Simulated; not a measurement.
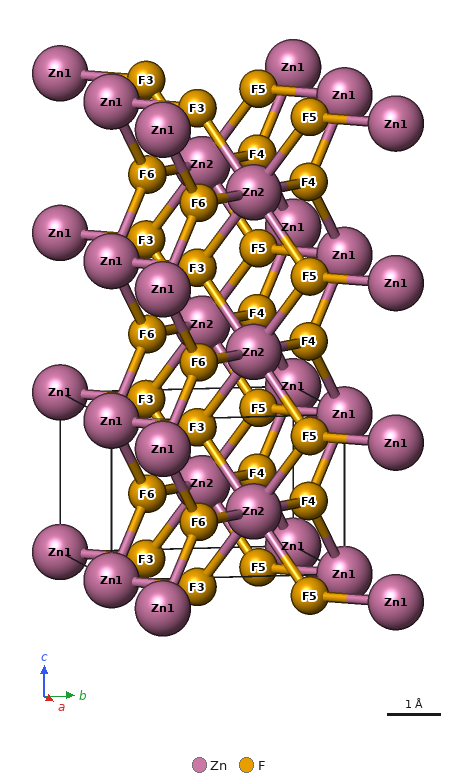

*The input geometry (ball-and-stick view of the cell of the calculation, repeated 2 × 1 × 3, seen slightly off an axis; atoms are numbered from 1 in the order of the input). An atom can appear more than once, as a periodic image.*

Near neighbours in the periodic cell (some may lie outside the picture): Zn has 6 F at 1.94 to 1.99 Å; F has 3 Zn at 1.94 to 1.99 Å.

## Geometry relaxation, with input and output: ZnF$_{2}$ (part 1 of 2)

- system: ZnF$_{2}$ (P4₂/mnm, 6 atoms in the cell)
- method: DFT r2SCAN, scalar-relativistic, plane waves, PAW, no spin polarisation

The structure derives from an entry of the Crystallography Open Database. It belongs to a series of runs on one base structure; here: volume × 0.91, shape and atoms relaxed. Figures and captions count atoms from 1; the log counts them from 0 in places.

The program's output
```
Engine: dft, aarch64-unknown-linux-gnu
Pseudopotentials: kind: paw
Pseudopotential: Zn, paw, valence charge 12, recommended cutoff 500 eV (meta_gga), Zn.paw
Pseudopotential: F, paw, valence charge 7, recommended cutoff 500 eV (meta_gga), F.paw
Functional definition: r2SCAN
  parameter k0 = 0.174
  parameter k1 = 0.065
  parameter a1 = 4.9479
  exchange = r2scan_x(k0 = k0, k1 = k1, a1 = a1)
  correlation = r2scan_c
Crystal: 6 atoms, lattice volume = 62.942 Å³
Basis set: ecut = 500 eV, 1599 PW (Γ), exchange–correlation on 144×144×96 points (64 copies of the dense FFT grid, shifted against one another)
Bands: 32, of which v1, the nominal top of the filled ones, is band 26 counted from 1 (25 counted from 0)
Symmetry: 16 space group operations
Space group: P42/mnm (ITA 136), of the structure as read, at distance tolerance 4.0e-5 Å
k-points: 50 of 288
Non-local potential: Zn, projectors of the file, l = 0: 2, l = 1: 2, l = 2: 3, l = 3: 1
Non-local potential: F, projectors of the file, l = 0: 2, l = 1: 2, l = 2: 1
PAW form: soft (Blöchl's): semilocal exchange-correlation on the pseudo side does not see the compensation charge
PAW frozen core: Zn, regenerated for the run's functional (the file was generated under x = pbe(κ = 0.804, μ = 0.2195149727645171), c = pbe(β = 0.06672455060314922))
PAW frozen core: F, regenerated for the run's functional (the file was generated under x = pbe(κ = 0.804, μ = 0.2195149727645171), c = pbe(β = 0.06672455060314922))
PAW one-centre angular grid: Zn, 590 points (default); XC on 261 of its mesh's 2673 points in the sphere
PAW one-centre angular grid: F, 302 points (default); XC on 160 Gauss nodes
Initial density: superposition of atomic densities (neutral atoms: chi_scale 0, normalization atom), corrected by the library's trained network
Initial wavefunctions: pseudopotential atomic-orbital guess
Functional: x = r2scan, c = r2scan; τ floored in thin density (d = 2e-4 eV/Å³)
SCF iter   1: F=—  HF=-9894.022230 eV  |F-HF|=—  |Δ(HF+E_count)|=         —  Δρ=1.74e-2  dr2=9.33e-2  dr2_τ=1.33e-1  ethr=1.77e-3  ⟨swp⟩=6.3  Hψ=7187  notcnv=0  defer=1
preconditioner: auto → Resta (q_TF=auto, 2.643 Å⁻¹)  ε∞=4.4  [insulator: Δε(μ)=4.615 eV  Ē_g=18.321 eV  σ=0.020 eV  W_gap=1.00  n_scr=18 (ndim 8)  ℏωp=33.8 eV  f_vac=0.097  D(μ)=0.00/eV (n_scr^D=0)  ε∞_Penn≈4.4]
SCF iter   2: F=—  HF=-9894.066481 eV  |F-HF|=—  |Δ(HF+E_count)|=   4.43e-2  Δρ=5.16e-3  dr2=9.22e-3  dr2_τ=1.31e-3  ethr=1.79e-4  ⟨swp⟩=2.5  Hψ=3328  notcnv=0  defer=92
SCF iter   3: F=—  HF=-9894.065344 eV  |F-HF|=—  |Δ(HF+E_count)|=   1.14e-3  Δρ=3.99e-3  dr2=4.06e-3  dr2_τ=2.78e-4  ethr=1.77e-5  ⟨swp⟩=2.0  Hψ=2615  notcnv=0  defer=92
SCF iter   4: F=—  HF=-9894.064643 eV  |F-HF|=—  |Δ(HF+E_count)|=   7.00e-4  Δρ=4.92e-4  dr2=1.29e-4  dr2_τ=2.78e-5  ethr=7.80e-6  ⟨swp⟩=2.5  Hψ=2387  notcnv=0  defer=92
SCF iter   5: F=—  HF=-9894.064646 eV  |F-HF|=—  |Δ(HF+E_count)|=   3.08e-6  Δρ=1.88e-4  dr2=7.72e-6  dr2_τ=1.83e-6  ethr=2.47e-7  ⟨swp⟩=2.0  Hψ=2710  notcnv=0  defer=92
SCF iter   6: F=—  HF=-9894.064660 eV  |F-HF|=—  |Δ(HF+E_count)|=   1.41e-5  Δρ=3.92e-5  dr2=1.02e-6  dr2_τ=4.46e-8  ethr=1.49e-8  ⟨swp⟩=2.0  Hψ=2612  notcnv=0  defer=92
SCF iter   7: F=-9894.064660 eV  HF=-9894.064660 eV  |F-HF|=7.13e-9  |Δ(HF+E_count)|=   1.21e-7  Δρ=1.02e-5  dr2=3.13e-8  dr2_τ=4.14e-9  ethr=1.92e-10  ⟨swp⟩=7.8  Hψ=8228  notcnv=0
SCF 1 converged in 7 iterations: F = -9894.064660 eV  dr2 = 3.13e-8
  greatest PAW one-centre occupation: 0.995 electrons in one spin orbital (limit 2), on the Zn atom at site 0 (counted from 0), in its partial waves of l = 2
relax step   1: F+E_penalty+E_count = -9894.06466024 eV  Δ(F+E_penalty+E_count) = +0.000e0 eV  max|allowed force component| = 2.206e-2 eV/Å  Δτ_max = 0.0000 Å  P = +13.911 GPa  Ω = 62.942 Å³  fix = [volume]  reactions: volume +13.911 GPa  (7 SCF iters, dr2 threshold 1.00e-7 eV, accepted)
Initial density: handed on by an earlier stage of this run
Initial wavefunctions: those handed on with the density
iter 1 solved again at ethr=1.11e-8 eV; its pass at ethr=3.10e-3 eV (dr2=5.77e-6 eV) is discarded
SCF iter   1: F=—  HF=-9894.064919 eV  |F-HF|=—  |Δ(HF+E_count)|=         —  Δρ=2.07e-4  dr2=5.94e-6  dr2_τ=1.38e-4  ethr=1.11e-8  ⟨swp⟩=3.0  Hψ=8480  notcnv=0
preconditioner: auto → Resta (q_TF=auto, 2.643 Å⁻¹)  ε∞=4.5  [insulator: Δε(μ)=4.397 eV  Ē_g=18.119 eV  σ=0.020 eV  W_gap=1.00  n_scr=18 (ndim 8)  ℏωp=33.8 eV  f_vac=0.101  D(μ)=0.00/eV (n_scr^D=0)  ε∞_Penn≈4.5]
SCF iter   2: F=—  HF=-9894.065004 eV  |F-HF|=—  |Δ(HF+E_count)|=   8.59e-5  Δρ=1.10e-4  dr2=1.57e-6  dr2_τ=2.25e-7  ethr=1.11e-8  ⟨swp⟩=2.0  Hψ=2900  notcnv=0
SCF iter   3: F=-9894.065005 eV  HF=-9894.065005 eV  |F-HF|=1.75e-7  |Δ(HF+E_count)|=   7.93e-7  Δρ=2.71e-5  dr2=2.03e-7  dr2_τ=3.60e-8  ethr=1.15e-9  ⟨swp⟩=5.8  Hψ=7032  notcnv=0
SCF 2 converged in 3 iterations: F = -9894.065005 eV  dr2 = 2.03e-7
  greatest PAW one-centre occupation: 0.995 electrons in one spin orbital (limit 2), on the Zn atom at site 1 (counted from 0), in its partial waves of l = 2
relax step   2: F+E_penalty+E_count = -9894.06500509 eV  Δ(F+E_penalty+E_count) = -3.449e-4 eV  max|allowed force component| = 2.042e-2 eV/Å  Δτ_max = 0.0005 Å  P = +13.880 GPa  Ω = 62.942 Å³  energy of the carried Pulay correction = +2.488e-17 eV  fix = [volume]  reactions: volume +13.880 GPa  (3 SCF iters, dr2 threshold 6.00e-7 eV, accepted)
iter 1 solved again at ethr=1.08e-7 eV; its pass at ethr=3.10e-3 eV (dr2=5.61e-5 eV) is discarded
SCF iter   1: F=—  HF=-9894.064910 eV  |F-HF|=—  |Δ(HF+E_count)|=         —  Δρ=5.98e-4  dr2=5.13e-5  dr2_τ=1.59e-3  ethr=1.08e-7  ⟨swp⟩=3.1  Hψ=8536  notcnv=0
preconditioner: auto → Resta (q_TF=auto, 2.643 Å⁻¹)  ε∞=4.5  [insulator: Δε(μ)=4.379 eV  Ē_g=18.109 eV  σ=0.020 eV  W_gap=1.00  n_scr=18 (ndim 8)  ℏωp=33.8 eV  f_vac=0.100  D(μ)=0.00/eV (n_scr^D=0)  ε∞_Penn≈4.5]
SCF iter   2: F=—  HF=-9894.065418 eV  |F-HF|=—  |Δ(HF+E_count)|=   5.08e-4  Δρ=2.46e-4  dr2=8.41e-6  dr2_τ=3.27e-6  ethr=9.86e-8  ⟨swp⟩=2.0  Hψ=3200  notcnv=0
SCF iter   3: F=—  HF=-9894.065425 eV  |F-HF|=—  |Δ(HF+E_count)|=   6.47e-6  Δρ=8.68e-5  dr2=1.78e-6  dr2_τ=3.25e-7  ethr=1.62e-8  ⟨swp⟩=2.0  Hψ=2639  notcnv=0
SCF iter   4: F=-9894.065425 eV  HF=-9894.065425 eV  |F-HF|=2.50e-7  |Δ(HF+E_count)|=   3.00e-7  Δρ=2.59e-5  dr2=1.49e-7  dr2_τ=4.90e-8  ethr=8.18e-10  ⟨swp⟩=5.9  Hψ=7334  notcnv=0
SCF 3 converged in 4 iterations: F = -9894.065425 eV  dr2 = 1.49e-7
relax step   3: F+E_penalty+E_count = -9894.06542535 eV  Δ(F+E_penalty+E_count) = -4.203e-4 eV  max|allowed force component| = 1.148e-2 eV/Å  Δτ_max = 0.0019 Å  P = +13.779 GPa  Ω = 62.942 Å³  energy of the carried Pulay correction = -3.731e-17 eV  fix = [volume]  reactions: volume +13.779 GPa  (4 SCF iters, dr2 threshold 4.25e-7 eV, accepted)
iter 1 solved again at ethr=1.86e-8 eV; its pass at ethr=3.10e-3 eV (dr2=9.67e-6 eV) is discarded
SCF iter   1: F=—  HF=-9894.065345 eV  |F-HF|=—  |Δ(HF+E_count)|=         —  Δρ=2.88e-4  dr2=9.40e-6  dr2_τ=6.89e-4  ethr=1.86e-8  ⟨swp⟩=2.4  Hψ=7423  notcnv=0
preconditioner: auto → Resta (q_TF=auto, 2.643 Å⁻¹)  ε∞=4.5  [insulator: Δε(μ)=4.386 eV  Ē_g=18.107 eV  σ=0.020 eV  W_gap=1.00  n_scr=18 (ndim 8)  ℏωp=33.8 eV  f_vac=0.100  D(μ)=0.00/eV (n_scr^D=0)  ε∞_Penn≈4.5]
SCF iter   2: F=—  HF=-9894.065461 eV  |F-HF|=—  |Δ(HF+E_count)|=   1.16e-4  Δρ=1.37e-4  dr2=1.57e-6  dr2_τ=7.79e-7  ethr=1.81e-8  ⟨swp⟩=2.0  Hψ=2900  notcnv=0
SCF iter   3: F=—  HF=-9894.065463 eV  |F-HF|=—  |Δ(HF+E_count)|=   1.34e-6  Δρ=3.56e-5  dr2=1.65e-7  dr2_τ=7.32e-8  ethr=3.01e-9  ⟨swp⟩=1.0  Hψ=1600  notcnv=0
SCF iter   4: F=—  HF=-9894.065463 eV  |F-HF|=—  |Δ(HF+E_count)|=   1.94e-7  Δρ=7.52e-6  dr2=1.41e-8  dr2_τ=2.29e-9  ethr=3.17e-10  ⟨swp⟩=2.5  Hψ=2983  notcnv=0
SCF iter   5: F=-9894.065463 eV  HF=-9894.065463 eV  |F-HF|=2.63e-9  |Δ(HF+E_count)|=   1.08e-8  Δρ=3.67e-6  dr2=4.00e-9  dr2_τ=4.39e-10  ethr=1.58e-11  ⟨swp⟩=4.4  Hψ=5939  notcnv=0
SCF 4 converged in 5 iterations: F = -9894.065463 eV  dr2 = 4.00e-9
relax step   4: F+E_penalty+E_count = -9894.06546271 eV  Δ(F+E_penalty+E_count) = -3.736e-5 eV  max|allowed force component| = 2.116e-3 eV/Å  Δτ_max = 0.0016 Å  P = +13.783 GPa  Ω = 62.942 Å³  energy of the carried Pulay correction = -3.731e-17 eV  fix = [volume]  reactions: volume +13.783 GPa  (5 SCF iters, dr2 threshold 8.23e-9 eV, accepted)
Initial wavefunctions: pseudopotential atomic-orbital guess (no wavefunctions were taken with the density)
iter 1 solved again at ethr=1.59e-7 eV; its pass at ethr=3.10e-3 eV (dr2=8.28e-5 eV) is discarded
SCF iter   1: F=—  HF=-9894.065476 eV  |F-HF|=—  |Δ(HF+E_count)|=         —  Δρ=3.28e-5  dr2=4.67e-8  dr2_τ=2.05e-7  ethr=1.59e-7  ⟨swp⟩=3.0  Hψ=11003  notcnv=0
eigensolver tolerance schedule: the retry pair's looser diagonalisation over-reported the residual by 1770.27 of it (diagonalisation noise at 0.10 of the residual, at the tolerance the schedule requests for it); recorded, not acted on — ethr = c·dr2/N_el stays at c = 1.0e-1
preconditioner: auto → Resta (q_TF=auto, 2.643 Å⁻¹)  ε∞=4.5  [insulator: Δε(μ)=4.386 eV  Ē_g=18.108 eV  σ=0.020 eV  W_gap=1.00  n_scr=18 (ndim 8)  ℏωp=33.8 eV  f_vac=0.100  D(μ)=0.00/eV (n_scr^D=0)  ε∞_Penn≈4.5]
SCF iter   2: F=—  HF=-9894.065477 eV  |F-HF|=—  |Δ(HF+E_count)|=   1.47e-6  Δρ=1.68e-5  dr2=1.24e-8  dr2_τ=9.28e-8  ethr=8.99e-11  ⟨swp⟩=2.1  Hψ=2882  notcnv=0
SCF iter   3: F=—  HF=-9894.065478 eV  |F-HF|=—  |Δ(HF+E_count)|=   2.05e-7  Δρ=1.87e-6  dr2=7.56e-10  dr2_τ=6.04e-10  ethr=2.38e-11  ⟨swp⟩=2.0  Hψ=2899  notcnv=0
SCF iter   4: F=-9894.065478 eV  HF=-9894.065478 eV  |F-HF|=4.37e-11  |Δ(HF+E_count)|=  6.04e-10  Δρ=4.43e-7  dr2=5.47e-11  dr2_τ=1.46e-11  ethr=1.00e-12  ⟨swp⟩=5.0  Hψ=6557  notcnv=0
SCF 5 converged in 4 iterations: F = -9894.065478 eV  dr2 = 5.47e-11
relax step   5: F+E_penalty+E_count = -9894.06547768 eV  Δ(F+E_penalty+E_count) = -1.497e-5 eV  max|allowed force component| = 2.121e-3 eV/Å  Δτ_max = 0.0000 Å  P = +13.783 GPa  Ω = 62.942 Å³  fix = [volume]  reactions: volume +13.783 GPa  stress off target by 8.37e-3 GPa on what of the cell is left free  SCF on the basis re-selected at this cell (its energy is not comparable with the rows above)  (4 SCF iters)
```

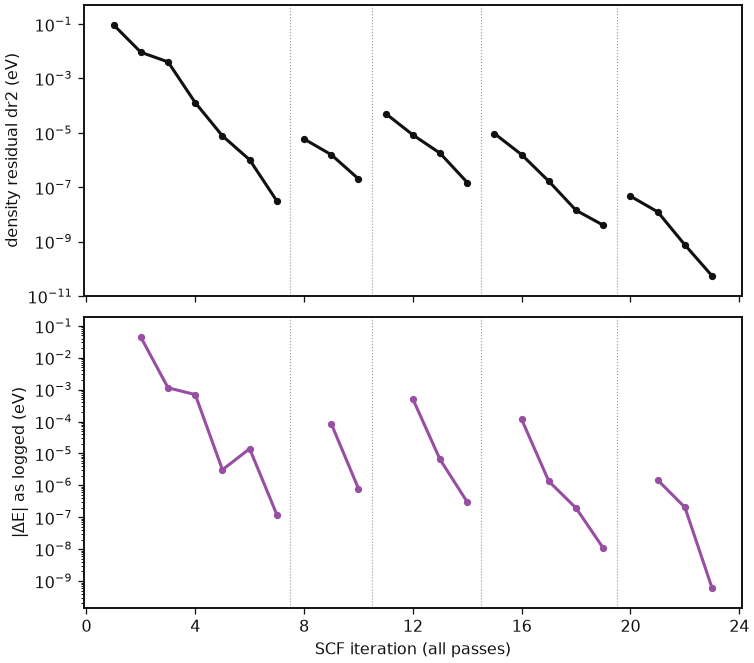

*Convergence of the self-consistent field: density residual dr2 and size of the energy change against the SCF iteration. The dotted lines part the SCF passes of the relaxation: geometry steps, rejected trials and re-solves on a re-selected basis.*

The 5 passes take 3 to 7 iterations each, 23 in all.

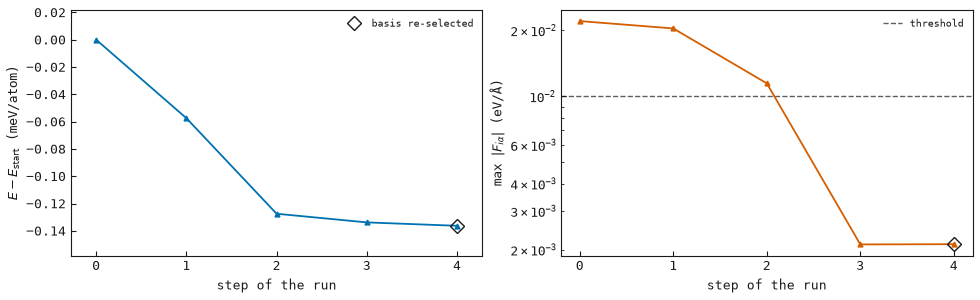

*Progress of the relaxation, step by step (the first geometry is step 0 here and step 1 in the log).*

Cost: a run of the r2SCAN fixed-volume relaxation behind this (6 atoms in its input) took 1.8 min on 2 threads of AMD EPYC (Zen 3), with a peak memory of 0.58 GiB. Command: `dft run input.yaml --threads 2 --pin off --max-ram 5120MiB --backend cpu --events-out ev --progress --plain --runs-dir out`. The host was shared with other jobs. The program was a development build.
